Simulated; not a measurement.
## LaFeAsO: single-point calculation (part 1 of 2)

- system: LaFeAsO (P4/nmm, 8 atoms in the cell)
- method: DFT PBE, scalar-relativistic, plane waves, PAW, spin-polarised

The structure derives from an entry of the Crystallography Open Database. Figures and captions count atoms from 1; the log counts them from 0 in places.

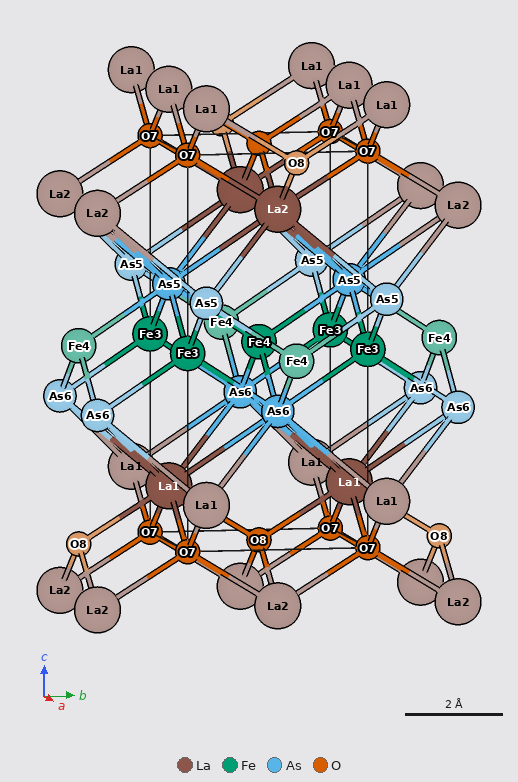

The structure (ball-and-stick view of the cell of the calculation, seen slightly off an axis; neighbours outside the cell are drawn fainter; atoms are numbered from 1 in the order of the input). An atom can appear more than once, as a periodic image.

The input
```yaml
crystal:
  lattice:
    - [3.8225399356, 0.0, 0.0]
    - [0.0, 3.8225399356, 0.0]
    - [0.0, 0.0, 8.2799769344]
  atoms:
    - { symbol: La, position: [0.5, 0.0, 0.14154] }
    - { symbol: La, position: [0.0, 0.5, 0.85846] }
    - { symbol: Fe, position: [0.0, 0.0, 0.5], spin: 1.89 }
    - { symbol: Fe, position: [0.5, 0.5, 0.5], spin: -1.89 }
    - { symbol: As, position: [0.5, 0.0, 0.6512] }
    - { symbol: As, position: [0.0, 0.5, 0.3488] }
    - { symbol: O, position: [0.0, 0.0, 0.0], spin: -0.01 }
    - { symbol: O, position: [0.5, 0.5, 0.0], spin: 0.01 }
magnetization:
  spin_polarized: true
basis:
  ecutwfc: 420
  fft_grid_basis: typed
kpoints:
  mp_grid: { grid: [6, 6, 4] }
hamiltonian:
  xc: pbe
  pseudopotentials: { kind: paw }
scf:
  occupations: { method: gaussian, width: 0.05 }
output:
  forces: true
  stress: true
  eigenvalues: true
  bader: true
  write_density: true
  volumetric_format: npy
  populations: true
  elf: true
```

Run on 2 threads of Arm Neoverse N1, 98 GiB of memory available, shared host.

Launch command:
```bash
dft run input.yaml --threads 2 --pin off --max-ram 4096MiB --backend cpu --events-out ev --progress --plain --runs-dir out
```

The program's output
```
La: projections on atomic orbitals take those of the free atom [Kr 4d10] 4f0 5s2 5p6 5d1 6s2, of charge +0.00 (hamiltonian.pseudopotentials.projection_atoms); the dataset's partial waves leave at most 1.9e-5 of an orbital's norm unspanned inside its sphere
Engine: dft, aarch64-unknown-linux-gnu
Pseudopotentials: kind: paw
Pseudopotential: La, paw, valence charge 11, recommended cutoff 420 eV (normal), La.paw
Pseudopotential: Fe, paw, valence charge 16, recommended cutoff 420 eV (normal), Fe.paw
Pseudopotential: As, paw, valence charge 15, recommended cutoff 420 eV (normal), As.paw
Pseudopotential: O, paw, valence charge 6, recommended cutoff 420 eV (normal), O.paw
Functional definition: PBE
  parameter kappa = 0.804
  parameter beta = 0.06672455060314922
  exchange = pbe_x(kappa = kappa, mu = beta*pi^2/3)
  correlation = pbe_c(beta = beta)
Crystal: 8 atoms, lattice volume = 120.985 Å³
Basis set: ecut = 420 eV, 2355 PW (Γ), exchange–correlation on 54×54×120 points (8 copies of the dense FFT grid, shifted against one another)
Bands: 60, of which v1, the nominal top of the filled ones, is band 48 counted from 1 (47 counted from 0)
Symmetry: 8 space group operations
Space group: P-4m2 (ITA 115), of the structure as read, at distance tolerance 4.9e-5 Å
Magnetic group: BNS 129.418 (UNI 1078), of the structure as read, at distance tolerance 4.9e-5 Å
k-points: 30 of 144 (time reversal used)
Non-local potential: La, projectors of the file, l = 0: 3, l = 1: 2, l = 2: 2, l = 3: 3
Non-local potential: Fe, projectors of the file, l = 0: 3, l = 1: 2, l = 2: 3, l = 3: 1
Non-local potential: As, projectors of the file, l = 0: 2, l = 1: 2, l = 2: 3, l = 3: 1
Non-local potential: O, projectors of the file, l = 0: 2, l = 1: 2, l = 2: 1
PAW form: soft (Blöchl's): semilocal exchange-correlation on the pseudo side does not see the compensation charge
PAW one-centre angular grid: La, 590 points (default); XC on 64 Gauss nodes
PAW one-centre angular grid: Fe, 590 points (default); XC on 64 Gauss nodes
PAW one-centre angular grid: As, 590 points (default); XC on 64 Gauss nodes
PAW one-centre angular grid: O, 110 points (default); XC on 64 Gauss nodes
Initial density: superposition of atomic densities (chi_scale 0.1, normalization cell, long waves kept (reshape's long-wave potential 0.60 eV rms))
Starting moments: Σ|m| = 3.8 μB on 4 of 8 sites
Starting magnetic order: antiferromagnet; an inversion exchanges its spin sublattices: spin-degenerate at every k-point
Initial wavefunctions: pseudopotential atomic-orbital guess
Functional: x = pbe(κ = 0.804, μ = 0.2195149727645171), c = pbe(β = 0.06672455060314922)
SCF iter   1: F=—  HF=-32312.142546 eV  |F-HF|=—  |Δ(HF+E_count)|=         —  Δρ=4.44e-2 (↑4.44e-2 ↓4.44e-2)  dr2=8.54e0  dr2_m=9.43e-1  M=0.003 μB ∫|m|=2.538 μB  β_m=0.30  ethr=3.10e-3  ⟨swp⟩=6.0  Hψ=13401  notcnv=0  defer=6
Mixer restart at iter 1: flushing history
preconditioner: auto → Kerker (q_TF=auto, 2.625 Å⁻¹)  [metal: Δε(μ)=0.001 eV  Ē_g=9.327 eV  σ=0.050 eV  W_gap=0.01  n_scr=38 (ndim 8)  ℏωp=25.3 eV  f_vac=0.000  D(μ)=7.11/eV (n_scr^D=64)]
spin=Collinear: Kerker preconditioning applied to the charge; magnetization (m = ρ↑ − ρ↓) channel mixes plain (no charge-response kernel on spin).
SCF iter   2: F=—  HF=-32311.587310 eV  |F-HF|=—  |Δ(HF+E_count)|=   5.55e-1  Δρ=3.04e-2 (↑3.04e-2 ↓3.04e-2)  dr2=5.42e0  dr2_m=6.83e-1  M=0.001 μB ∫|m|=2.354 μB  β_m=0.52  ethr=3.10e-3  ⟨swp⟩=2.6  Hψ=5677  notcnv=0  defer=424
SCF iter   3: F=—  HF=-32315.535542 eV  |F-HF|=—  |Δ(HF+E_count)|=    3.95e0  Δρ=2.79e-2 (↑2.79e-2 ↓2.79e-2)  dr2=3.23e0  dr2_m=7.24e-1  M=0.001 μB ∫|m|=1.694 μB  β_m=0.31  ethr=3.10e-3  ⟨swp⟩=3.1  Hψ=5080  notcnv=0  defer=424
SCF iter   4: F=—  HF=-32316.557814 eV  |F-HF|=—  |Δ(HF+E_count)|=    1.02e0  Δρ=2.03e-2 (↑2.03e-2 ↓2.03e-2)  dr2=2.67e0  dr2_m=3.46e-1  M=0.000 μB ∫|m|=1.362 μB  β_m=0.20  ethr=3.10e-3  ⟨swp⟩=2.3  Hψ=4452  notcnv=0  defer=424
SCF iter   5: F=—  HF=-32316.801404 eV  |F-HF|=—  |Δ(HF+E_count)|=   2.44e-1  Δρ=1.46e-2 (↑1.46e-2 ↓1.46e-2)  dr2=1.19e0  dr2_m=1.67e-1  M=0.000 μB ∫|m|=0.900 μB  β_m=0.52  ethr=2.78e-3  ⟨swp⟩=3.0  Hψ=4602  notcnv=0  defer=424
SCF iter   6: F=—  HF=-32316.229430 eV  |F-HF|=—  |Δ(HF+E_count)|=   5.72e-1  Δρ=5.27e-3 (↑5.24e-3 ↓5.27e-3)  dr2=2.67e-1  dr2_m=1.72e-3  M=-0.000 μB ∫|m|=0.276 μB  β_m=0.76  ethr=1.24e-3  ⟨swp⟩=3.2  Hψ=5798  notcnv=0  defer=414
SCF iter   7: F=—  HF=-32316.487359 eV  |F-HF|=—  |Δ(HF+E_count)|=   2.58e-1  Δρ=5.87e-3 (↑5.85e-3 ↓5.87e-3)  dr2=2.03e-1  dr2_m=2.00e-4  M=-0.001 μB ∫|m|=0.074 μB  β_m=0.88  ethr=2.79e-4  ⟨swp⟩=3.0  Hψ=5103  notcnv=0  defer=414
SCF iter   8: F=—  HF=-32316.540780 eV  |F-HF|=—  |Δ(HF+E_count)|=   5.34e-2  Δρ=1.74e-3 (↑1.43e-3 ↓1.74e-3)  dr2=1.35e-2  dr2_m=5.29e-5  M=-0.001 μB ∫|m|=0.081 μB  β_m=0.90  ethr=2.12e-4  ⟨swp⟩=3.0  Hψ=5722  notcnv=0  defer=412
SCF iter   9: F=—  HF=-32316.540437 eV  |F-HF|=—  |Δ(HF+E_count)|=   3.44e-4  Δρ=2.55e-3 (↑2.55e-3 ↓2.35e-3)  dr2=2.38e-2  dr2_m=2.13e-5  M=-0.002 μB ∫|m|=0.058 μB  β_m=0.90  ethr=1.40e-5  ⟨swp⟩=2.5  Hψ=6944  notcnv=0  defer=412
SCF iter  10: F=—  HF=-32316.539299 eV  |F-HF|=—  |Δ(HF+E_count)|=   1.14e-3  Δρ=9.41e-4 (↑8.07e-4 ↓9.41e-4)  dr2=4.07e-3  dr2_m=1.27e-5  M=-0.002 μB ∫|m|=0.037 μB  β_m=0.88  ethr=1.40e-5  ⟨swp⟩=2.2  Hψ=6719  notcnv=0  defer=412
SCF iter  11: F=—  HF=-32316.539179 eV  |F-HF|=—  |Δ(HF+E_count)|=   1.20e-4  Δρ=2.43e-4 (↑2.43e-4 ↓2.08e-4)  dr2=2.50e-4  dr2_m=2.33e-6  M=-0.003 μB ∫|m|=0.010 μB  β_m=0.76  ethr=4.24e-6  ⟨swp⟩=2.0  Hψ=6277  notcnv=0  defer=412
SCF iter  12: F=—  HF=-32316.539140 eV  |F-HF|=—  |Δ(HF+E_count)|=   3.96e-5  Δρ=2.04e-4 (↑2.04e-4 ↓1.12e-4)  dr2=1.06e-4  dr2_m=4.28e-6  M=-0.005 μB ∫|m|=0.008 μB  β_m=0.88  ethr=2.61e-7  ⟨swp⟩=2.0  Hψ=6384  notcnv=0  defer=412
SCF iter  13: F=—  HF=-32316.539159 eV  |F-HF|=—  |Δ(HF+E_count)|=   1.95e-5  Δρ=2.92e-4 (↑2.79e-4 ↓2.92e-4)  dr2=1.07e-5  dr2_m=8.76e-5  M=-0.016 μB ∫|m|=0.018 μB  β_m=0.94  ethr=1.10e-7  ⟨swp⟩=2.0  Hψ=5085  notcnv=0  defer=412
SCF iter  14: F=—  HF=-32316.539203 eV  |F-HF|=—  |Δ(HF+E_count)|=         —  Δρ=5.44e-4 (↑4.84e-4 ↓5.44e-4)  dr2=5.93e-6  dr2_m=2.93e-4  M=-0.030 μB ∫|m|=0.033 μB  β_m=0.94  ethr=1.12e-8  ⟨swp⟩=2.0  Hψ=5435  notcnv=0  defer=412
Mixer restart at iter 14: flushing history
SCF iter  15: F=—  HF=-32316.539516 eV  |F-HF|=—  |Δ(HF+E_count)|=         —  Δρ=1.37e-3 (↑1.37e-3 ↓1.24e-3)  dr2=2.42e-5  dr2_m=1.89e-3  M=-0.078 μB ∫|m|=0.087 μB  β_m=0.94  ethr=6.18e-9  ⟨swp⟩=2.5  Hψ=6724  notcnv=0  defer=412
Mixer restart at iter 15: flushing history
SCF iter  16: F=—  HF=-32316.540345 eV  |F-HF|=—  |Δ(HF+E_count)|=         —  Δρ=2.30e-3 (↑2.11e-3 ↓2.30e-3)  dr2=4.73e-5  dr2_m=5.39e-3  M=-0.155 μB ∫|m|=0.176 μB  β_m=0.94  ethr=6.18e-9  ⟨swp⟩=3.0  Hψ=7787  notcnv=0  defer=412
Mixer restart at iter 16: flushing history
SCF iter  17: F=—  HF=-32316.541946 eV  |F-HF|=—  |Δ(HF+E_count)|=         —  Δρ=3.26e-3 (↑3.26e-3 ↓2.75e-3)  dr2=4.66e-4  dr2_m=9.99e-3  M=-0.254 μB ∫|m|=0.297 μB  β_m=0.94  ethr=6.18e-9  ⟨swp⟩=3.3  Hψ=9009  notcnv=0  defer=412
Mixer restart at iter 17: flushing history
SCF iter  18: F=—  HF=-32316.542796 eV  |F-HF|=—  |Δ(HF+E_count)|=   8.50e-4  Δρ=3.12e-3 (↑2.29e-3 ↓3.12e-3)  dr2=6.75e-4  dr2_m=8.08e-3  M=-0.331 μB ∫|m|=0.402 μB  β_m=0.97  ethr=6.18e-9  ⟨swp⟩=3.5  Hψ=9780  notcnv=0  defer=412
SCF iter  19: F=—  HF=-32316.544056 eV  |F-HF|=—  |Δ(HF+E_count)|=   1.26e-3  Δρ=3.60e-3 (↑3.60e-3 ↓1.72e-3)  dr2=4.07e-3  dr2_m=7.75e-3  M=-0.407 μB ∫|m|=0.507 μB  β_m=0.17  ethr=6.18e-9  ⟨swp⟩=4.3  Hψ=12224  notcnv=0  defer=406
SCF iter  20: F=—  HF=-32316.543655 eV  |F-HF|=—  |Δ(HF+E_count)|=   4.01e-4  Δρ=1.43e-3 (↑1.43e-3 ↓1.40e-3)  dr2=1.81e-4  dr2_m=2.20e-3  M=-0.432 μB ∫|m|=0.556 μB  β_m=0.70  ethr=6.18e-9  ⟨swp⟩=3.9  Hψ=11262  notcnv=0  defer=405
SCF iter  21: F=—  HF=-32316.543890 eV  |F-HF|=—  |Δ(HF+E_count)|=   2.35e-4  Δρ=1.86e-3 (↑1.86e-3 ↓1.75e-3)  dr2=1.44e-4  dr2_m=3.59e-3  M=-0.433 μB ∫|m|=0.554 μB  β_m=0.60  ethr=6.18e-9  ⟨swp⟩=3.0  Hψ=8732  notcnv=0  defer=405
SCF iter  22: F=—  HF=-32316.543674 eV  |F-HF|=—  |Δ(HF+E_count)|=   2.15e-4  Δρ=3.58e-4 (↑3.58e-4 ↓3.37e-4)  dr2=1.74e-5  dr2_m=1.32e-4  M=-0.442 μB ∫|m|=0.591 μB  β_m=0.80  ethr=6.18e-9  ⟨swp⟩=3.5  Hψ=9497  notcnv=0  defer=405
SCF iter  23: F=—  HF=-32316.543678 eV  |F-HF|=—  |Δ(HF+E_count)|=   3.25e-6  Δρ=1.95e-4 (↑1.95e-4 ↓1.95e-4)  dr2=1.67e-5  dr2_m=4.04e-5  M=-0.442 μB ∫|m|=0.590 μB  β_m=0.90  ethr=6.18e-9  ⟨swp⟩=2.9  Hψ=6670  notcnv=0  defer=405
SCF iter  24: F=—  HF=-32316.543696 eV  |F-HF|=—  |Δ(HF+E_count)|=   1.85e-5  Δρ=5.36e-4 (↑5.36e-4 ↓4.97e-4)  dr2=4.90e-5  dr2_m=2.86e-4  M=-0.439 μB ∫|m|=0.579 μB  β_m=0.61  ethr=6.18e-9  ⟨swp⟩=3.0  Hψ=8045  notcnv=0  defer=405  recentre
SCF iter  25: F=—  HF=-32316.543682 eV  |F-HF|=—  |Δ(HF+E_count)|=   1.44e-5  Δρ=2.91e-4 (↑2.91e-4 ↓2.73e-4)  dr2=3.81e-6  dr2_m=8.81e-5  M=-0.440 μB ∫|m|=0.583 μB  β_m=0.81  ethr=6.18e-9  ⟨swp⟩=3.0  Hψ=6710  notcnv=0  defer=405
SCF iter  26: F=—  HF=-32316.543674 eV  |F-HF|=—  |Δ(HF+E_count)|=   7.46e-6  Δρ=9.26e-5 (↑9.26e-5 ↓7.77e-5)  dr2=1.66e-6  dr2_m=7.97e-6  M=-0.441 μB ∫|m|=0.586 μB  β_m=0.90  ethr=3.96e-9  ⟨swp⟩=2.0  Hψ=6473  notcnv=0  defer=405
SCF iter  27: F=—  HF=-32316.543673 eV  |F-HF|=—  |Δ(HF+E_count)|=   7.72e-7  Δρ=2.54e-5 (↑2.54e-5 ↓1.68e-5)  dr2=3.12e-7  dr2_m=4.73e-7  M=-0.441 μB ∫|m|=0.587 μB  β_m=0.91  ethr=1.73e-9  ⟨swp⟩=2.0  Hψ=4777  notcnv=0  defer=405
SCF iter  28: F=—  HF=-32316.543673 eV  |F-HF|=—  |Δ(HF+E_count)|=   8.52e-8  Δρ=1.18e-5 (↑5.24e-6 ↓1.18e-5)  dr2=1.41e-7  dr2_m=5.22e-8  M=-0.441 μB ∫|m|=0.587 μB  β_m=0.75  ethr=3.25e-10  ⟨swp⟩=2.0  Hψ=6463  notcnv=0  defer=405
SCF iter  29: F=—  HF=-32316.543673 eV  |F-HF|=—  |Δ(HF+E_count)|=   1.69e-9  Δρ=3.31e-6 (↑3.31e-6 ↓2.50e-6)  dr2=3.03e-8  dr2_m=3.39e-9  M=-0.441 μB ∫|m|=0.587 μB  β_m=0.88  ethr=1.47e-10  ⟨swp⟩=2.0  Hψ=4354  notcnv=0  defer=405
SCF iter  30: F=—  HF=-32316.543673 eV  |F-HF|=—  |Δ(HF+E_count)|=   3.27e-9  Δρ=1.87e-6 (↑1.25e-6 ↓1.87e-6)  dr2=4.08e-9  dr2_m=1.99e-9  M=-0.441 μB ∫|m|=0.587 μB  β_m=0.94  ethr=3.15e-11  ⟨swp⟩=2.0  Hψ=4721  notcnv=0  defer=405
SCF iter  31: F=—  HF=-32316.543673 eV  |F-HF|=—  |Δ(HF+E_count)|=   4.78e-9  Δρ=4.95e-6 (↑4.89e-6 ↓4.95e-6)  dr2=1.33e-7  dr2_m=1.60e-11  M=-0.441 μB ∫|m|=0.587 μB  β_m=0.97  ethr=4.25e-12  ⟨swp⟩=2.0  Hψ=6457  notcnv=0  defer=405
SCF iter  32: F=-32316.543673 eV  HF=-32316.543673 eV  |F-HF|=2.07e-9  |Δ(HF+E_count)|=   4.58e-9  Δρ=6.74e-7 (↑6.74e-7 ↓5.76e-7)  dr2=1.62e-9  dr2_m=4.74e-11  M=-0.441 μB ∫|m|=0.587 μB  ethr=4.25e-12  ⟨swp⟩=11.2  Hψ=16592  notcnv=0
SCF 1 converged in 32 iterations: F = -32316.543673 eV  dr2 = 1.62e-9
  greatest PAW one-centre occupation: 1.001 electrons in one spin orbital (limit 2), on the Fe atom at site 3 (counted from 0), in its partial waves of l = 1
```

Run time: the run behind this (8 atoms in its input) took 3.7 min of wall time on 2 threads of Arm Neoverse N1. The machine was shared with other jobs. The program was a development build.
